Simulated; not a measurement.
The system is BaFeO3, space group Pm-3m.

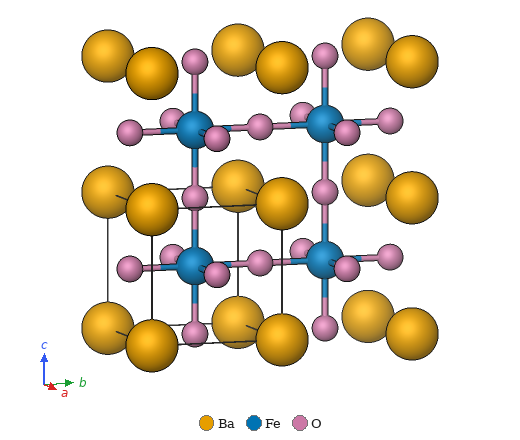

The structure (barium orange, iron blue, oxygen pink). 1×2×2 cells are drawn. Some periodic images of atoms are drawn too.

It takes space group Pm-3m (No. 221, cubic). The conventional cell has a = 4.020 Å, b = 4.020 Å, c = 4.020 Å, α = 90.00°, β = 90.00°, γ = 90.00°. Ba has 12 O at 2.84 Å nearest. Nearest to Fe lie 6 O at 2.01 Å. Nearest to O lie 2 Fe at 2.01 Å and 4 Ba at 2.84 Å. Farther neighbours and most contacts between anions are not listed.

```yaml
crystal:
  lattice:
    - [4.02000, 0.00000, 0.00000]
    - [0.00000, 4.02000, 0.00000]
    - [0.00000, 0.00000, 4.02000]
  atoms:
    - { symbol: Ba, position: [0.00000, 0.00000, 0.00000] }
    - { symbol: Fe, position: [0.50000, 0.50000, 0.50000] }
    - { symbol: O, position: [0.50000, 0.50000, 0.00000] }
    - { symbol: O, position: [0.00000, 0.50000, 0.50000] }
    - { symbol: O, position: [0.50000, 0.00000, 0.50000] }
```

Method: PBE with U = 4.5 eV on Fe d; plane-wave spin-polarised DFT, collinear, PAW, self-consistent single point; PAW set soft_1. Run with cutoff 420 eV, 6×6×6 k-mesh, Fermi-Dirac occupations, smearing width 0.05 eV, initial order ferro +, supercell matrix ([1, 0, 0], [0, 1, 0], [0, 0, 1]), start orbitals atoms, PAW set soft 1, starting moments 0 4 0 0 0 μB. The run is spin-polarised. Functional: PBE with U = 4.5 eV on Fe d. The cell is a database entry; whether it is the phase that this substance takes at low temperature was not checked, so the results belong to this structure alone. This state has no gap, for one spin at least.

The database entry behind the starting cell differs from later determinations by our own check (an axis about 1.3 % long against later determinations), so it need not match the best structure at ambient conditions.

Question: Give the site moment at this level of theory.

The site moments add up to 3.79 μB, near the cell's 4.15 μB; the rest lies between the atoms. Symmetry leaves 3 kinds of site among the 5 atoms, and equivalent atoms carry values of equal size. Of the site moment by atom, the largest in size is 3.63 μB, on Fe2.

Site moment by atom:

```
atom  site moment (μB)
 Ba1              0.01
 Fe2              3.63
  O3              0.05
  O4              0.05
  O5              0.05
```

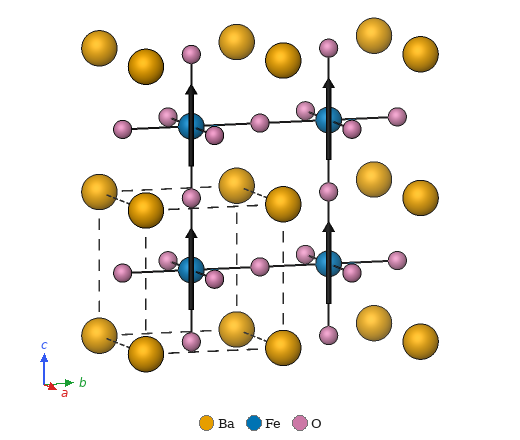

Site moment as arrows, the longest 3.63 μB. Up and down stand for the sign. Arrows give size and sign along the axis of quantisation, drawn up and down the page. 1×2×2 cells are drawn.

The run (SCF, PBE+U, spin-polarised, BaFeO3, 5 atoms, k-mesh 6×6×6, cutoff 420 eV) took 1.6 s on 4 threads of Intel Xeon Platinum 8488C (Sapphire Rapids), shared host.

[Logs and program files are shortened in this print: banners, set-up blocks, solver, clock and traceback lines can be left out without a mark of their own.]

[Logs are printed without paths, hosts, clocks, repeated set-up lines and the standing remarks that a program may print on its own settings, such as how far it seeks lower states.]

[Hosts, paths, dates, database ids (printed as entryN), source tags and the programs' standing remarks are cut or masked in the printed files.]

[Where a cell is said to come from a database of computed structures, the database is the Materials Project.]
